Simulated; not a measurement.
# Phonon branches of AlAs

AlAs, cubic, space group F4̄3m (No. 216); a = 5.623 Å. The plot shows phonons computed with LDA by density-functional perturbation theory on 4 × 4 × 4 wavevectors. Acoustic and optical branches have colours of their own. The density of states beside it is slightly smoothed.

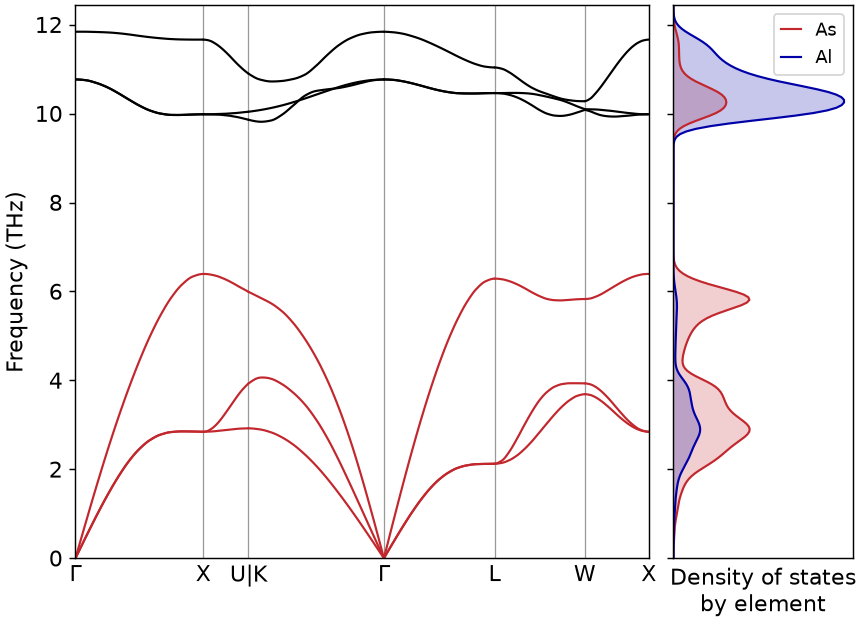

## Exercises

1. What is the highest frequency on the path, in THz and in meV?
2. What do the slopes of the acoustic branches at Γ tell?
3. Which of the acoustic branches coincide along a line from Γ?
4. How many atoms does the primitive cell hold, judging by the number of branches?

## Answers

1. 11.84 THz, which is 49.0 meV.
2. The slopes of the acoustic branches next to Γ give speeds of sound towards X of 3.3 km/s for the two transverse waves and 5.6 km/s for the longitudinal one.
3. Along Γ–X, for example, the two lowest branches coincide: they are the transverse acoustic pair, which reaches 2.85 THz at X.
4. Two: there are 6 branches, three for each atom.

Under the gap As carries about 80 % of the kinetic energy, over it Al carries about 80 %. The LO–TO splitting is included. It puts the highest mode at Γ, approached from X, at 11.84 THz; without it all modes there would lie at 10.77 THz or below.

Run time: 6.4 min on 8 threads of Intel Xeon at 2.70GHz, shared host (DFPT phonons, LDA, AlAs, 2 atoms, k-mesh 12×12×12, cutoff 1088.5 eV, q-mesh 4×4×4).
